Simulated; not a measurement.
# Single-point calculation of P3Se7 (charge −1)

P3Se7, charge −1, multiplicity 3, computed with UKS PBE0-D4/def2-SVP.

The geometry comes from this level: r2SCAN-D4/def2-SVP.

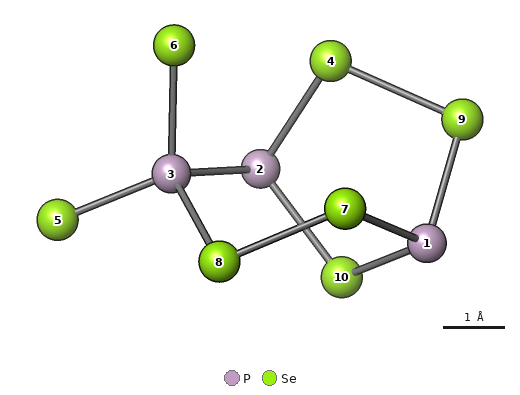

Fig. 1: The structure as given in the input (ball-and-stick view, seen at a tilt; atoms are numbered from 1 in the order of the input).

## Input file
```yaml
crystal:
  periodic: [false, false, false]
  atoms:
    - {symbol: P, position_ang: [1.383349, -2.319010, 0.036922]}
    - {symbol: P, position_ang: [0.537730, 0.909708, -1.347918]}
    - {symbol: P, position_ang: [-1.422683, 1.065021, -0.196650]}
    - {symbol: Se, position_ang: [1.805698, 1.177394, 0.602929]}
    - {symbol: Se, position_ang: [-3.032440, 1.793451, -1.335419]}
    - {symbol: Se, position_ang: [-0.721424, 2.389248, 1.403317]}
    - {symbol: Se, position_ang: [-0.250262, -1.797563, 1.648031]}
    - {symbol: Se, position_ang: [-2.072602, -1.041256, 0.431470]}
    - {symbol: Se, position_ang: [3.024074, -0.900045, 0.654052]}
    - {symbol: Se, position_ang: [0.748560, -1.276939, -1.896745]}
basis:
  gaussian: {orbitals: def2-SVP}
total_charge: -1
magnetization: {spin_polarized: true, initial_magnetization: 2}
hamiltonian: {xc: pbe0, dispersion: d4}
scf: {omitted_lower_state_checks: [starts]}
output: {orbitals: {seedname: orbitals}}
```

Hardware: 6 threads of Intel Xeon @ 2.50GHz, 180 GiB of memory available, shared host.

Launched with:
```bash
dft run in.yaml --threads 6 --pin off --events-out ev --progress --plain --max-ram 7833MiB
```

## The program's output
```
Functional definition: PBE0
  name "PBE0"
  cite "Adamo & Barone, J. Chem. Phys. 110, 6158 (1999) doi:10.1063/1.478522"
  cite "Perdew, Burke & Ernzerhof, Phys. Rev. Lett. 77, 3865 (1996) doi:10.1103/PhysRevLett.77.3865"
  parent pbe
  parameter a = 0.25
  parameter kappa = 0.804
  parameter beta = 0.06672455060314922
  exchange = (1 - a)*pbe_x(kappa = kappa, mu = beta*pi^2/3) + a*exact_x
  correlation = pbe_c(beta = beta)
these checks for a lower state are left out or cut short: starts
2623 factors; integrals over basis functions are off by at most 8.8e-4 eV
mean field evaluation 1: about -485186.0177 eV, gradient 2.8e1 eV
mean field evaluation 2: about -485157.6341 eV, gradient 7.4e1 eV
mean field evaluation 4: about -485190.3920 eV, gradient 6.7e0 eV
mean field evaluation 8: about -485190.7855 eV, gradient 4.1e-1 eV
mean field evaluation 16: about -485190.7926 eV, gradient 3.3e-2 eV
mean field evaluation 32: about -485190.7928 eV, gradient 8.2e-5 eV
mean field -485190.79281795 eV, -17830.4327619284 hartree, gradient 9.0e-6 eV, S^2 2.011074; 0 other end points of the search recorded, 0 dependent functions left out
reference -485190.79284572 eV, -17830.4327629488 hartree; 143, 141 occupied and 135, 137 virtual orbitals, 2623 factors
Total energy: -485191.96778322 eV, -17830.4759411054 hartree
Checks for a lower state left out: starts
```

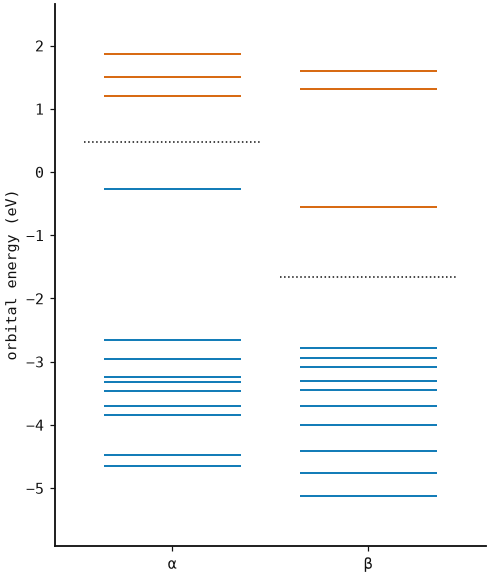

Fig. 2: Orbital energies near the frontier for α and β spins; the dotted line parts filled from empty levels, and levels within 0.02 eV of each other stand side by side. α: highest filled −0.27 eV, lowest empty 1.20 eV, 1.47 eV apart; β: highest filled −2.78 eV, lowest empty −0.55 eV, 2.23 eV apart.

## Key numbers

```tsv
quantity	value
outcome	converged
total energy	−485191.9678 eV
mean-field energy	−485190.7928 eV
dispersion energy	−1.1749 eV
⟨S²⟩	2.011
SCF solution under orbital rotations	stable
HOMO (either spin)	−0.27 eV
LUMO (either spin)	−0.55 eV
wall time	90 s (CPU time 8.4 min)
peak memory	2.8 GiB
```
